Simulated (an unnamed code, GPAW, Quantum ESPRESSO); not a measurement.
# Bands by layer and vacuum level of monolayer Ta2CS2, part 3 of 8

Aim: the bands that angle-resolved photoemission would see on monolayer Ta2CS2, and the vacuum level. Spin–orbit coupling is left out of the bands unless a step names it.

unnamed code, Quantum ESPRESSO 7.5 and GPAW 26.7.0; DFT, LDA, plane-wave PAW, default files, scalar-relativistic (the session's first sound run).

So far, work function, upper face (eV): step 3 (relaxation) 5.54.

## (4) Bands by layer (continued)

This run's widths, added to any smearing of the DOS itself: Gaussian 0.3 eV, Lorentzian 0.05 eV. Intensity against binding energy, zero at the Fermi level; values in % of the maximum within 13 eV:

| binding energy (eV) | 21.2 eV | 150 eV | 1253.6 eV | 1486.7 eV | 9251.7 eV |
| --- | --- | --- | --- | --- | --- |
| 0 | 9.57 | 7.59 | 11.6 | 11.7 | 10.1 |
| 2 | 26.4 | 45.5 | 35.2 | 34.1 | 26.0 |
| 4 | 40.6 | 54.6 | 51.5 | 50.6 | 41.0 |
| 6 | 33.8 | 38.0 | 37.2 | 36.8 | 34.3 |
| 8 | 1.98 | 1.55 | 2.18 | 2.20 | 2.36 |
| 10 | 0.0834 | 0.299 | 0.292 | 0.287 | 0.292 |
| 12 | - | 41.9 | 35.2 | 34.4 | 35.6 |
| 14 | - | 19.1 | 19.5 | 19.1 | 27.2 |
| 16 | - | 0.137 | 0.144 | 0.142 | 0.172 |

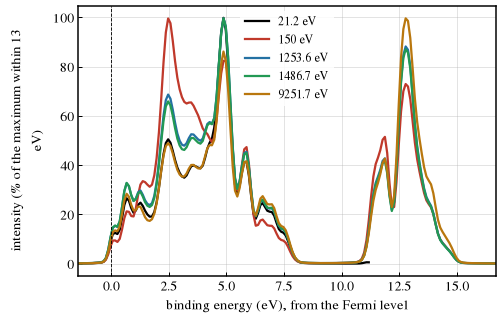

Intensity, plotted against binding energy.

Maxima picked by a test of local sharpness, so broad peaks and shoulders can be missing; peaks within 0.45 eV of a curve's cut are left out. Valence peaks, by row, the first 40 of 50 rows:

```
photon energy (eV)  binding energy (eV)  height (% of the maximum within 13 eV)  main shell  its share (%)
              21.2                 6.55                                    24.8       Ta 5d          62.13
              21.2                 5.85                                      42       Ta 5d          60.11
              21.2                  4.9                                     100       Ta 5d           63.3
              21.2                 3.55                                   39.98       Ta 5d          65.66
              21.2                 2.45                                   50.51       Ta 5d           60.6
              21.2                 1.25                                   24.89       Ta 5d          68.36
              21.2                  0.7                                    26.8       Ta 5d          80.58
              21.2                 0.15                                   12.69       Ta 5d          81.33
               150                 12.8                                   73.16        S 3s          90.38
               150                11.85                                   52.06        C 2s          71.26
               150                 6.55                                   18.08        S 3p          38.69
               150                 5.85                                   48.06        S 3p          72.85
               150                 4.95                                   83.11        S 3p          66.85
               150                 3.45                                   65.63        S 3p          86.04
               150                  2.5                                     100        S 3p          88.67
               150                  1.4                                   33.57        S 3p          87.25
               150                  0.7                                   21.57        S 3p          78.34
               150                  0.1                                   9.676        S 3p           77.8
              1254                 12.8                                   88.45        S 3s          75.09
              1254                11.85                                   43.21       Ta 5d          41.75
              1254                 6.55                                   26.02       Ta 5d          75.98
              1254                 5.85                                   46.13       Ta 5d          70.22
              1254                  4.9                                     100       Ta 5d          81.21
              1254                 4.25                                   57.64       Ta 5d          76.06
              1254                  3.5                                   52.74       Ta 5d          63.38
              1254                  2.5                                   68.72       Ta 5d          56.78
              1254                 1.25                                   29.92       Ta 5d          72.96
              1254                  0.7                                   32.91       Ta 5d          84.18
              1254                 0.15                                   15.54       Ta 5d          85.19
              1487                 12.8                                   87.32        S 3s          74.16
              1487                11.85                                   42.23       Ta 5d           44.1
              1487                 6.55                                   26.28       Ta 5d          77.65
              1487                 5.85                                    45.6       Ta 5d          73.33
              1487                  4.9                                     100       Ta 5d          83.83
              1487                 4.25                                   57.21       Ta 5d          79.11
              1487                  3.5                                   51.24       Ta 5d          67.34
              1487                  2.5                                   65.92       Ta 5d           61.1
              1487                 1.25                                   29.41       Ta 5d          76.62
              1487                  0.7                                   33.03       Ta 5d          86.56
              1487                 0.15                                   15.63       Ta 5d          87.43
```

The planar mean, electrostatic potential oscillates, so the rows of the table below give means over windows of 2 Å about each position, cut where the curve ends. Its maxima inside the range that stand out by 2 % of the span (Å: eV): 8.1: -6.40, 10.6: -10.5, 12.4: -6.40. Its minima: 7.7: -8.13, 9.1: -18.1, 11.4: -18.1, 12.9: -8.13.

From the Fermi level. Planar mean, electrostatic potential against z; means over each step:

```csv
z (Å),"planar mean, electrostatic potential (eV)"
0,5.54
2,5.54
4,5.54
6,3.88
8,-8.81
10,-12.5
12,-11.6
14,0.393
16,5.52
18,5.54
20,5.54
```

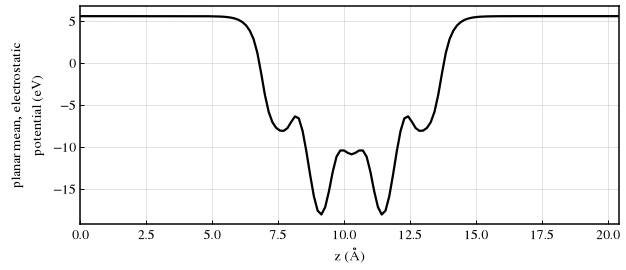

Planar mean, electrostatic potential, plotted against z.

The intensity has structure finer than the step of the table below, so its rows give means over 2 eV, whole bins alone (the curve runs from -16.7 to 1.43 eV). Peaks (eV: height): S K-beta -2.6: 99.8; S K-beta, E along x -4.9: 73.1, -2.6: 88.9; S K-beta, E along y -4.9: 73.1, -2.6: 88.9; S K-beta, E along z -2.7: 123; S L2,3 -12.8: 99.6.

Shapes are the site's partial DOS without matrix elements, which overweights lines from ligand s bands. Intensity against emission energy less the core level's binding energy, zero at the Fermi level; means over each step; 7 of 10 lines; values in % of the unpolarised maximum:

```csv
emission energy less the core level's binding energy (eV),S K-beta,"S K-beta, E along x","S K-beta, E along y","S K-beta, E along z","S L2,3",Ta L-beta5,C K
-14,1.67,1.65,1.65,1.71,31.6,21.5,0.564
-12,1.71,1.54,1.54,2.07,39.0,30.3,0.499
-10,1.30,1.32,1.32,1.26,0.457,34.1,0.167
-8,5.86,6.13,6.13,5.33,0.885,51.3,7.81
-6,35.2,40.3,40.3,25.0,2.85,83.1,40.7
-4,74.5,67.4,67.4,88.7,3.68,98.0,39.2
-2,70.5,66.7,66.7,78.1,2.70,80.5,11.1
0,14.1,13.7,13.7,14.3,0.130,50.5,3.50
```

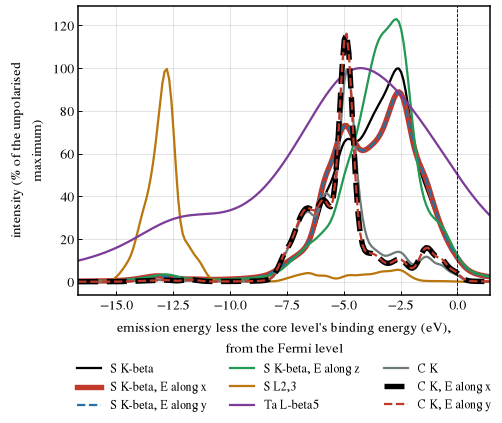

Intensity, plotted against emission energy less the core level's binding energy.

Sums over each group's atoms; left-over states aren't shared out by site. Site centres, by row:

```
       group  element  shell  occupied states  centre of occupied part (eV)  centre up to the window's top (eV)
     layer 1        S     3s            1.746                        -11.89                              -11.46
     layer 1        S     3p            4.328                        -3.588                              -2.495
     layer 2       Ta     6s           0.5426                        -10.05                               -8.42
     layer 2       Ta     5d            3.847                        -4.951                              -1.088
     layer 3        C     2s            1.217                        -11.06                              -10.85
     layer 3        C     2p            3.309                        -4.904                              -3.539
 inner group       Ta     6s           0.5426                        -10.05                               -8.42
 inner group       Ta     5d            3.847                        -4.951                              -1.088
other layers        S     3s            1.746                        -11.89                              -11.46
other layers        S     3p            4.328                        -3.588                              -2.495
```

Shapes are the site's partial DOS without matrix elements, which overweights lines from ligand s bands. Emission peaks, by row:

| line | energy (eV) | height (%) |
| --- | --- | --- |
| S K-beta | -4.8 | 66.91 |
| S K-beta | -2.6 | 100 |
| S K-beta, E along x | -4.9 | 73.28 |
| S K-beta, E along x | -2.6 | 88.88 |
| S K-beta, E along y | -4.9 | 73.28 |
| S K-beta, E along y | -2.6 | 88.88 |
| S K-beta, E along z | -2.7 | 123 |
| S L2,3 | -12.8 | 100 |
| S L2,3 | -2.6 | 5.606 |
| Ta L-beta5 | -4.25 | 100 |
| C K | -6.6 | 32.89 |
| C K | -5.75 | 41.55 |
| C K | -4.85 | 100 |
| C K | -2.6 | 14.05 |
| C K | -1.35 | 11.76 |
| C K, E along x | -6.6 | 34.6 |
| C K, E along x | -5.9 | 38.5 |
| C K, E along x | -4.9 | 116.9 |
| C K, E along x | -2.55 | 10.59 |
| C K, E along x | -1.35 | 16.03 |
| C K, E along y | -6.6 | 34.6 |
| C K, E along y | -5.9 | 38.5 |
| C K, E along y | -4.9 | 116.9 |
| C K, E along y | -2.55 | 10.59 |
| C K, E along y | -1.35 | 16.03 |
| C K, E along z | -6.6 | 29.46 |
| C K, E along z | -5.7 | 51.39 |
| C K, E along z | -4.55 | 90.24 |
| C K, E along z | -2.75 | 21.18 |

The spectra weight each projected shell by its atomic cross section (Dirac–Hartree–Slater) and angular factor, for unpolarised light with the analyser at 54.7° from the beam. Broadening, on top of any smearing of the DOS itself: a Gaussian of 0.3 eV and a Lorentzian of 0.05 eV plus 0 times the binding energy (full widths), Fermi edge at 77 K. Each atom is damped by exp[−depth/(λ cos θ)], θ = 30° from the normal, λ from the universal curve. The files freeze Ta 4f, so the spectra stop above those lines. Curves are cut 10 eV under the photon energy, above any shell that the free atom's threshold puts out of reach, or at the lower edge of the window: 11.2 eV at 21.2 eV, 16.7 eV at 150 eV, 16.7 eV at 1253.6 eV, 16.7 eV at 1486.7 eV and 16.7 eV at 9251.7 eV. A star in tables and legends marks shells that hold the states left over by the projection (0.9 % of the filled ones), a stand-in for orbitals that the files don't project on. Dipole terms alone, which is rough above 3 keV; no background, satellites or final-state effects.

How the area divides among the shells (%):

```csv
shell,21.2 eV,150 eV,1253.6 eV,1486.7 eV,9251.7 eV
S 3s,0.0,21.6,22.1,21.9,27.4
S 3p,17.9,56.9,16.4,14.0,3.4
Ta 6s,0.0,0.5,1.4,1.5,7.1
Ta 5d,65.2,6.0,56.9,59.6,59.9
C 2s,0.2,8.4,2.7,2.4,1.2
C 2p,16.6,6.4,0.3,0.2,0.0
```

Cross sections used, in Mb an electron:

```
shell  21.2 eV  150 eV  1253.6 eV  1486.7 eV  9251.7 eV
 S 3s        -   0.067     0.0014     9.8e-4     1.0e-5
 S 3p      1.1   0.071     4.3e-4     2.5e-4     5.0e-7
Ta 6s    0.025  0.0056     3.0e-4     2.3e-4     8.5e-6
Ta 5d      5.2  0.0093     0.0017     0.0012     1.0e-5
 C 2s     0.58   0.084     5.0e-4     3.1e-4     1.3e-6
 C 2p      2.7   0.024     1.9e-5     9.8e-6     6.5e-9
```

Regions along c: top from 11.4 to 17.1 Å, middle from 9.2 to 11.4 Å. The top region's edge passes close to a layer, so the weights are only a guide.

States with weight above 0.08 nearest the zero at K of the zone, within the window kept, -7.8 to 3.1 eV (levels that the program groups as degenerate share a row):

```csv
E (eV),"weight, total","weight, top","weight, middle"
-6.28,2.00,0.34,1.31
-5.42,1.00,0.45,0.10
-5.36,1.00,0.43,0.14
-4.18,1.00,0.19,0.61
-3.90,2.00,0.79,0.43
-3.53,2.00,0.88,0.25
0.90,1.00,0.34,0.33
0.95,2.00,0.48,1.03
```

States with weight above 0.08 nearest the zero at Γ of the zone, within the window kept, -7.8 to 3.1 eV (levels that the program groups as degenerate share a row):

| E (eV) | weight, total | weight, top | weight, middle |
| --- | --- | --- | --- |
| -7.57 | 1.00 | 0.27 | 0.46 |
| -5.13 | 2.00 | 0.32 | 1.35 |
| -4.12 | 1.00 | 0.44 | 0.12 |
| -2.32 | 1.00 | 0.39 | 0.23 |
| -2.18 | 2.00 | 0.82 | 0.36 |
| -0.74 | 2.00 | 0.50 | 0.99 |
| -0.27 | 1.00 | 0.31 | 0.38 |
| -0.08 | 2.00 | 0.82 | 0.35 |
| 1.88 | 2.00 | 0.64 | 0.73 |
| 2.16 | 1.00 | 0.25 | 0.51 |

States with weight above 0.08 nearest the zero at M of the zone, within the window kept, -7.8 to 3.1 eV (levels that the program groups as degenerate share a row):

```
E (eV)  weight, total  weight, top  weight, middle
 -4.95           1.00         0.16            0.69
 -4.78           1.00         0.27            0.46
 -4.67           1.00         0.29            0.43
 -4.31           1.00         0.33            0.34
 -2.58           1.00         0.40            0.20
 -2.51           1.00         0.45            0.10
 -2.35           1.00         0.39            0.23
 -1.48           1.00         0.39            0.22
  1.57           1.00         0.31            0.38
  2.70           1.00         0.27            0.46
```

The largest force component on a free atom is 0.146 eV/Å. The relaxation held a dispersion term that this run leaves out, so the two needn't agree; the term doesn't enter the levels. At the Fermi level the DOS is 1.69 states/eV a cell, and on the broadened curves Ta 5d holds 51 % of the total there.

Cost of the run (unnamed code, SCF, states at listed k-points, fields at the nuclei and DOS, LDA, Ta2CS2, 5 atoms, k-mesh 12×12×1, cutoff 420 eV): 5.6 s of wall time on 4 threads of Arm Neoverse V2, shared host.

(Continued in part 4 of 8.)

[Logs are printed without paths, hosts, clocks, repeated set-up lines and the standing remarks that a program may print on its own settings, such as how far it seeks lower states.]

[Hosts, paths, dates, database ids (printed as entryN), source tags and the programs' standing remarks are cut or masked in the printed files.]

[Maps of the electrostatic potential energy from the unnamed code leave out the sawtooth potential of an applied field or a dipole correction, so their vacuum need not be flat; work functions include it.]
